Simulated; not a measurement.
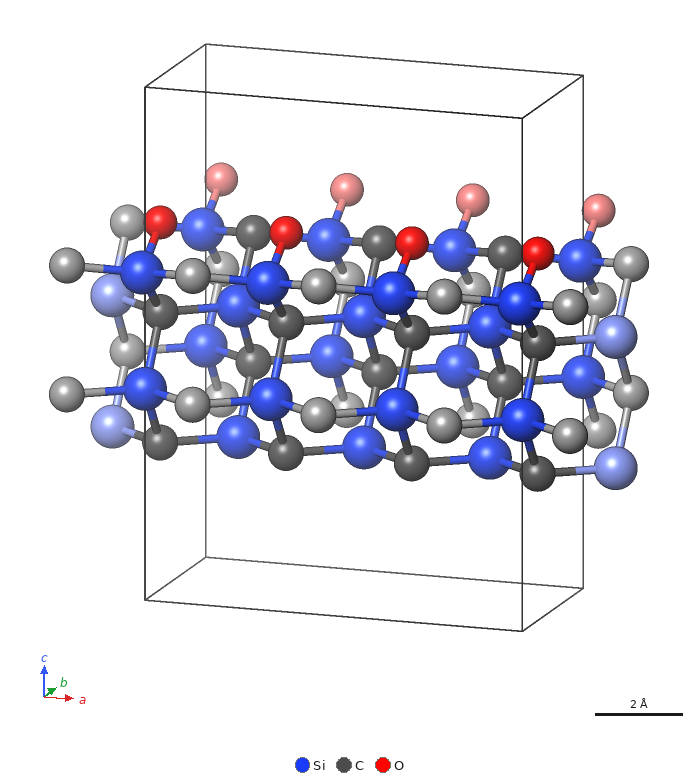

*The structure (ball-and-stick view of the 3 × 1 repeat of the cell, with the vacuum cut short, seen slightly off an axis; neighbours outside the cell are drawn fainter). An atom can appear more than once, as a periodic image.*

**Single-point calculation of Si$_{4}$C$_{4}$O (part 1 of 2)**

- system: Si$_{4}$C$_{4}$O (slab, 9 atoms in the cell)
- method: DFT PBEsol, scalar-relativistic, plane waves, PAW, PAW set soft_1, spin-polarised

The structure derives from an entry of the Crystallography Open Database. Figures and captions count atoms from 1; the log counts them from 0 in places.

Input:
```yaml
crystal:
  lattice:
    - [3.0807229203, 0.0, 0.0]
    - [0.0, 4.3568001358, 0.0]
    - [0.0, 0.0, 21.6129611032]
  atoms:
    - { symbol: Si, position: [0.5, 0.5, 0.1850741313] }
    - { symbol: C, position: [0.0, 0.25, 0.1850741313] }
    - { symbol: Si, position: [0.0, 0.0, 0.256344396] }
    - { symbol: C, position: [0.5, 0.75, 0.256344396] }
    - { symbol: Si, position: [0.5, 0.4972553397, 0.3302767223] }
    - { symbol: C, position: [0.0, 0.255800227, 0.3289895861] }
    - { symbol: Si, position: [0.0, 0.9499297163, 0.3872476917] }
    - { symbol: C, position: [0.5, 0.7538498506, 0.3985090734] }
    - { symbol: O, position: [1.0, 1.2538498506, 0.4281209344], spin: 2.0 }
basis:
  ecutwfc: 420
kpoints:
  mp_grid: { grid: [9, 6, 1] }
hamiltonian:
  xc: pbesol
  pseudopotentials: { kind: paw, paw: { folder: soft_1 } }
scf:
  occupations: { method: gaussian, width: 0.05 }
output:
  forces: true
  eigenvalues: true
  populations: true
  write_density: true
  write_potential: true
  elf: true
  volumetric_format: npy
magnetization:
  spin_polarized: true
efield:
  axis: 3
  dipole_correction: true
  ramp_width: 0.04
```

Hardware: 1 thread of Arm Neoverse N1, 24 GiB of memory available, shared host.

Run as:
```bash
dft run input.yaml --threads 1 --pin off --max-ram 3072MiB --backend cpu --events-out ev --progress --plain --runs-dir out
```

Output:
```
Warning: [file] the record states the generating functional pbe (its physics header spells it `PBE`), which answers neither for hamiltonian.xc's functional nor for the pbesol family's — results may be inconsistent (PPs are generated against a specific XC)
Warning: [file] the record states the generating functional pbe (its physics header spells it `PBE`), which answers neither for hamiltonian.xc's functional nor for the pbesol family's — results may be inconsistent (PPs are generated against a specific XC)
Warning: [file] the record states the generating functional pbe (its physics header spells it `PBE`), which answers neither for hamiltonian.xc's functional nor for the pbesol family's — results may be inconsistent (PPs are generated against a specific XC)
Engine: dft, aarch64-unknown-linux-gnu
Pseudopotentials: kind: paw
Pseudopotential: Si, paw, valence charge 4, recommended cutoff 420 eV (normal), [file]
Pseudopotential: C, paw, valence charge 4, recommended cutoff 420 eV (normal), [file]
Pseudopotential: O, paw, valence charge 6, recommended cutoff 420 eV (normal), [file]
Functional definition: PBEsol
  exchange = pbesol_x
  correlation = pbesol_c
Crystal: 9 atoms, lattice volume = 290.091 Å³
Basis set: ecut = 420 eV, 5665 PW (Γ), exchange–correlation on 48×60×300 points (8 copies of the dense FFT grid, shifted against one another)
Bands: 29, of which v1, the nominal top of the filled ones, is band 19 counted from 1 (18 counted from 0)
Symmetry: 2 space group operations
k-points: 20 of 54 (time reversal used)
Non-local potential: Si, projectors of the file, l = 0: 2, l = 1: 2, l = 2: 1
Non-local potential: C, projectors of the file, l = 0: 2, l = 1: 2, l = 2: 1
Non-local potential: O, projectors of the file, l = 0: 2, l = 1: 2, l = 2: 1
PAW form: soft (Blöchl's): semilocal exchange-correlation on the pseudo side does not see the compensation charge
PAW frozen core: Si, regenerated for the run's functional, and the local potential with it (the file was generated under x = pbe(κ = 0.804, μ = 0.2195149727645171), c = pbe(β = 0.06672455060314922))
PAW frozen core: C, regenerated for the run's functional, and the local potential with it (the file was generated under x = pbe(κ = 0.804, μ = 0.2195149727645171), c = pbe(β = 0.06672455060314922))
PAW frozen core: O, regenerated for the run's functional, and the local potential with it (the file was generated under x = pbe(κ = 0.804, μ = 0.2195149727645171), c = pbe(β = 0.06672455060314922))
PAW one-centre angular grid: Si, 110 points (default); XC on 64 Gauss nodes
PAW one-centre angular grid: C, 110 points (default); XC on 64 Gauss nodes
PAW one-centre angular grid: O, 110 points (default); XC on 64 Gauss nodes
Initial density: superposition of atomic densities (neutral atoms: chi_scale 0, normalization atom)
Starting moments: Σ|m| = 2 μB on 1 of 9 sites
Initial wavefunctions: pseudopotential atomic-orbital guess
Functional: x = pbesol(κ = 0.804, μ = 0.12345679012345678), c = pbesol(β = 0.046)
SCF iter   1: F=—  HF=-4034.228866 eV  |F-HF|=—  |Δ(HF+E_count)|=         —  Δρ=5.50e-2 (↑4.05e-2 ↓5.50e-2)  dr2=4.73e1  dr2_m=1.64e0  M=0.300 μB ∫|m|=1.301 μB  β_m=0.30  ethr=3.10e-3  p=0.000 e·Å  D=2.53e-7 V/Å  ΔV_dip=-0.00 eV  dr2_dipole=9.92e0  V_vac-E_F(+/−)=9.50/9.50 eV  ⟨swp⟩=10.7  Hψ=9052  notcnv=0  defer=8
efield: sawtooth ramp at fractional position 0.7866 (placed from the atoms, in the widest stretch of the axis that holds none; the zero of the levels goes with the place), width 0.0400; the density the first Hamiltonian is built on has a dipole p = 0.000 e·Å; the dipole correction subtracts the counter field D = 2.53e-7 V/Å, which shifts the + side's vacuum level by -0.00 eV against the − side's; the planar-averaged density in the ramp window peaks in size at 3.5e-7 e/Å³
preconditioner: auto → LDOS  [metal: Δε(μ)=0.004 eV  Ē_g=12.423 eV  σ=0.050 eV  W_gap=0.04  n_scr=30 (ndim 8)  ℏωp=13.4 eV  f_vac=0.590  D(μ)=4.18/eV (n_scr^D=20)]
spin=Collinear: LDOS preconditioning applied to the charge; magnetization (m = ρ↑ − ρ↓) channel mixes plain (no charge-response kernel on spin).
SCF iter   2: F=—  HF=-4029.305976 eV  |F-HF|=—  |Δ(HF+E_count)|=    4.92e0  Δρ=3.56e-2 (↑2.46e-2 ↓3.56e-2)  dr2=2.28e1  dr2_m=8.12e-1  M=0.420 μB ∫|m|=1.327 μB  β_m=0.30  ethr=3.10e-3  p=-0.073 e·Å  D=-4.54e-2 V/Å  ΔV_dip=0.98 eV  dr2_dipole=5.84e0  V_vac-E_F(+/−)=8.92/7.94 eV  ⟨swp⟩=3.1  Hψ=2618  notcnv=0  defer=174  κ⁻¹=1.0e0(r=1)
SCF iter   3: F=—  HF=-4027.083390 eV  |F-HF|=—  |Δ(HF+E_count)|=    2.22e0  Δρ=1.61e-2 (↑1.52e-2 ↓1.61e-2)  dr2=2.31e0  dr2_m=3.13e-1  M=0.790 μB ∫|m|=1.225 μB  β_m=0.30  ethr=3.10e-3  p=-0.205 e·Å  D=-1.28e-1 V/Å  ΔV_dip=2.77 eV  dr2_dipole=2.02e-1  V_vac-E_F(+/−)=7.88/5.11 eV  ⟨swp⟩=6.7  Hψ=3439  notcnv=0  defer=183  κ⁻¹=2.4e-2(r=2)
SCF iter   4: F=—  HF=-4026.916407 eV  |F-HF|=—  |Δ(HF+E_count)|=   1.67e-1  Δρ=1.37e-2 (↑8.40e-3 ↓1.37e-2)  dr2=1.51e0  dr2_m=2.17e-1  M=0.743 μB ∫|m|=1.228 μB  β_m=0.30  ethr=3.10e-3  p=-0.161 e·Å  D=-1.00e-1 V/Å  ΔV_dip=2.16 eV  dr2_dipole=3.92e-1  V_vac-E_F(+/−)=7.95/5.78 eV  ⟨swp⟩=4.2  Hψ=2400  notcnv=0  defer=177  κ⁻¹=4.3e-3(r=3)
SCF iter   5: F=—  HF=-4026.876104 eV  |F-HF|=—  |Δ(HF+E_count)|=   4.03e-2  Δρ=8.29e-3 (↑5.83e-3 ↓8.29e-3)  dr2=1.05e-1  dr2_m=1.20e-1  M=0.774 μB ∫|m|=1.118 μB  β_m=0.30  ethr=3.10e-3  p=-0.175 e·Å  D=-1.09e-1 V/Å  ΔV_dip=2.35 eV  dr2_dipole=1.65e-2  V_vac-E_F(+/−)=7.51/5.16 eV  ⟨swp⟩=2.5  Hψ=1321  notcnv=0  defer=183  κ⁻¹=1.7e-4(r=4)
SCF iter   6: F=—  HF=-4026.903785 eV  |F-HF|=—  |Δ(HF+E_count)|=   2.77e-2  Δρ=5.63e-3 (↑4.78e-3 ↓5.63e-3)  dr2=1.60e-2  dr2_m=6.99e-2  M=0.775 μB ∫|m|=1.090 μB  β_m=0.30  ethr=2.77e-4  p=-0.182 e·Å  D=-1.14e-1 V/Å  ΔV_dip=2.46 eV  dr2_dipole=2.30e-3  V_vac-E_F(+/−)=7.41/4.95 eV  ⟨swp⟩=3.8  Hψ=2047  notcnv=0  defer=184  κ⁻¹=3.7e-5(r=5)
SCF iter   7: F=—  HF=-4026.919551 eV  |F-HF|=—  |Δ(HF+E_count)|=   1.58e-2  Δρ=4.35e-3 (↑3.89e-3 ↓4.35e-3)  dr2=5.87e-3  dr2_m=4.43e-2  M=0.763 μB ∫|m|=1.061 μB  β_m=1.20  ethr=4.22e-5  p=-0.185 e·Å  D=-1.15e-1 V/Å  ΔV_dip=2.49 eV  dr2_dipole=5.09e-4  V_vac-E_F(+/−)=7.36/4.87 eV  ⟨swp⟩=2.1  Hψ=1559  notcnv=0  defer=186
Mixer restart at iter 7: flushing history
spin-set hold released at iteration 7 (site moments contracting): the magnetisation degrees of freedom join the quasi-Newton model from the next iteration; the mixer history was flushed
SCF iter   8: F=—  HF=-4026.936623 eV  |F-HF|=—  |Δ(HF+E_count)|=   1.71e-2  Δρ=1.44e-3 (↑7.11e-4 ↓1.44e-3)  dr2=1.21e-2  dr2_m=1.72e-3  M=0.746 μB ∫|m|=0.999 μB  β_m=0.33  ethr=1.54e-5  p=-0.185 e·Å  D=-1.15e-1 V/Å  ΔV_dip=2.49 eV  dr2_dipole=2.88e-4  V_vac-E_F(+/−)=7.36/4.87 eV  ⟨swp⟩=2.5  Hψ=2030  notcnv=0  defer=183
density mixer auto → msr1: a metal under ldos (density of states about μ 1.08 of a free-electron gas's, 30 screened modes)
SCF iter   9: F=—  HF=-4026.941271 eV  |F-HF|=—  |Δ(HF+E_count)|=   4.65e-3  Δρ=1.39e-3 (↑6.51e-4 ↓1.39e-3)  dr2=9.47e-3  dr2_m=1.77e-3  M=0.744 μB ∫|m|=0.987 μB  β_m=0.67  ethr=1.54e-5  p=-0.185 e·Å  D=-1.15e-1 V/Å  ΔV_dip=2.49 eV  dr2_dipole=1.52e-4  V_vac-E_F(+/−)=7.36/4.86 eV  ⟨swp⟩=1.7  Hψ=1251  notcnv=0  defer=181
SCF iter  10: F=—  HF=-4026.947062 eV  |F-HF|=—  |Δ(HF+E_count)|=   5.79e-3  Δρ=6.03e-4 (↑3.16e-4 ↓6.03e-4)  dr2=2.18e-3  dr2_m=2.69e-4  M=0.740 μB ∫|m|=0.938 μB  β_m=0.83  ethr=1.54e-5  p=-0.186 e·Å  D=-1.16e-1 V/Å  ΔV_dip=2.51 eV  dr2_dipole=2.86e-5  V_vac-E_F(+/−)=7.36/4.85 eV  ⟨swp⟩=2.0  Hψ=1868  notcnv=0  defer=181
SCF iter  11: F=—  HF=-4026.947410 eV  |F-HF|=—  |Δ(HF+E_count)|=   3.48e-4  Δρ=1.26e-4 (↑1.26e-4 ↓1.24e-4)  dr2=2.00e-4  dr2_m=1.83e-5  M=0.740 μB ∫|m|=0.921 μB  β_m=0.84  ethr=5.74e-6  p=-0.187 e·Å  D=-1.17e-1 V/Å  ΔV_dip=2.52 eV  dr2_dipole=3.38e-5  V_vac-E_F(+/−)=7.37/4.85 eV  ⟨swp⟩=2.4  Hψ=1881  notcnv=0  defer=181
SCF iter  12: F=—  HF=-4026.947457 eV  |F-HF|=—  |Δ(HF+E_count)|=   4.75e-5  Δρ=9.56e-5 (↑9.56e-5 ↓4.74e-5)  dr2=7.84e-5  dr2_m=8.42e-6  M=0.740 μB ∫|m|=0.920 μB  β_m=0.85  ethr=5.25e-7  p=-0.188 e·Å  D=-1.17e-1 V/Å  ΔV_dip=2.53 eV  dr2_dipole=1.44e-5  V_vac-E_F(+/−)=7.38/4.84 eV  ⟨swp⟩=2.5  Hψ=1902  notcnv=0  defer=181
SCF iter  13: F=—  HF=-4026.947469 eV  |F-HF|=—  |Δ(HF+E_count)|=   1.12e-5  Δρ=4.73e-5 (↑4.73e-5 ↓2.11e-5)  dr2=1.35e-5  dr2_m=2.61e-6  M=0.741 μB ∫|m|=0.920 μB  β_m=0.89  ethr=2.06e-7  p=-0.188 e·Å  D=-1.17e-1 V/Å  ΔV_dip=2.53 eV  dr2_dipole=3.63e-6  V_vac-E_F(+/−)=7.38/4.85 eV  ⟨swp⟩=2.4  Hψ=1719  notcnv=0  defer=181
SCF iter  14: F=—  HF=-4026.947477 eV  |F-HF|=—  |Δ(HF+E_count)|=   8.10e-6  Δρ=2.80e-5 (↑2.80e-5 ↓1.74e-5)  dr2=5.36e-6  dr2_m=1.13e-6  M=0.741 μB ∫|m|=0.920 μB  β_m=0.94  ethr=3.55e-8  p=-0.188 e·Å  D=-1.17e-1 V/Å  ΔV_dip=2.54 eV  dr2_dipole=1.15e-6  V_vac-E_F(+/−)=7.38/4.84 eV  ⟨swp⟩=2.5  Hψ=1938  notcnv=0  defer=180
SCF iter  15: F=—  HF=-4026.947481 eV  |F-HF|=—  |Δ(HF+E_count)|=   3.76e-6  Δρ=1.78e-5 (↑1.78e-5 ↓1.13e-5)  dr2=1.65e-6  dr2_m=4.42e-7  M=0.741 μB ∫|m|=0.920 μB  β_m=0.97  ethr=1.41e-8  p=-0.188 e·Å  D=-1.17e-1 V/Å  ΔV_dip=2.54 eV  dr2_dipole=3.11e-7  V_vac-E_F(+/−)=7.38/4.84 eV  ⟨swp⟩=2.1  Hψ=1735  notcnv=0  defer=180
SCF iter  16: F=—  HF=-4026.947482 eV  |F-HF|=—  |Δ(HF+E_count)|=   1.75e-6  Δρ=6.86e-6 (↑5.56e-6 ↓6.86e-6)  dr2=3.94e-7  dr2_m=6.41e-8  M=0.741 μB ∫|m|=0.920 μB  β_m=0.95  ethr=4.34e-9  p=-0.188 e·Å  D=-1.17e-1 V/Å  ΔV_dip=2.54 eV  dr2_dipole=1.67e-8  V_vac-E_F(+/−)=7.38/4.84 eV  ⟨swp⟩=3.5  Hψ=2300  notcnv=0  defer=180
SCF iter  17: F=—  HF=-4026.947483 eV  |F-HF|=—  |Δ(HF+E_count)|=   2.94e-7  Δρ=4.01e-6 (↑2.66e-6 ↓4.01e-6)  dr2=8.65e-8  dr2_m=2.14e-8  M=0.741 μB ∫|m|=0.920 μB  β_m=0.93  ethr=2.63e-10  p=-0.188 e·Å  D=-1.17e-1 V/Å  ΔV_dip=2.54 eV  dr2_dipole=6.10e-9  V_vac-E_F(+/−)=7.38/4.84 eV  ⟨swp⟩=25.4  Hψ=14277  notcnv=0
SCF iter  18: F=—  HF=-4026.947483 eV  |F-HF|=—  |Δ(HF+E_count)|=   8.60e-8  Δρ=1.06e-6 (↑1.06e-6 ↓1.03e-6)  dr2=1.22e-8  dr2_m=1.93e-9  M=0.741 μB ∫|m|=0.920 μB  β_m=0.90  ethr=2.28e-10  p=-0.188 e·Å  D=-1.17e-1 V/Å  ΔV_dip=2.54 eV  dr2_dipole=2.42e-9  V_vac-E_F(+/−)=7.38/4.84 eV  ⟨swp⟩=14.3  Hψ=9342  notcnv=0
SCF iter  19: F=-4026.947483 eV  HF=-4026.947483 eV  |F-HF|=6.96e-9  |Δ(HF+E_count)|=   1.88e-8  Δρ=5.91e-7 (↑5.91e-7 ↓4.27e-7)  dr2=1.15e-9  dr2_m=5.33e-10  M=0.741 μB ∫|m|=0.920 μB  ethr=3.22e-11  p=-0.188 e·Å  D=-1.17e-1 V/Å  ΔV_dip=2.54 eV  dr2_dipole=1.35e-10  V_vac-E_F(+/−)=7.38/4.84 eV  ⟨swp⟩=13.2  Hψ=8694  notcnv=0
SCF 1 converged in 19 iterations: F = -4026.947483 eV  dr2 = 1.15e-9
  greatest PAW one-centre occupation: 0.884 electrons in one spin orbital (limit 2), on the O atom at site 8 (counted from 0), in its partial waves of l = 0
```

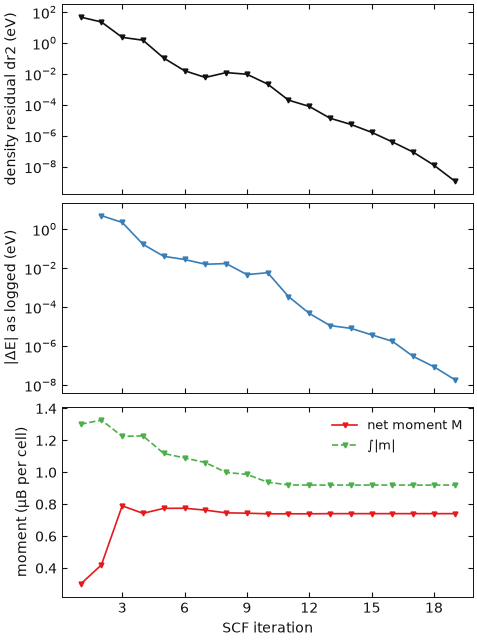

*Convergence of the self-consistent field: density residual dr2, size of the energy change and magnetic moment against the SCF iteration.*

The residual comes down, with one marked jump up, by a factor of about 2, at step 8. The net moment goes from 0.3 to 0.7 μB per cell.

The PBEsol single point behind this (9 atoms in its input) needed 2.4 min of wall time on one thread of Arm Neoverse N1. The machine was shared, and the program was a development build.
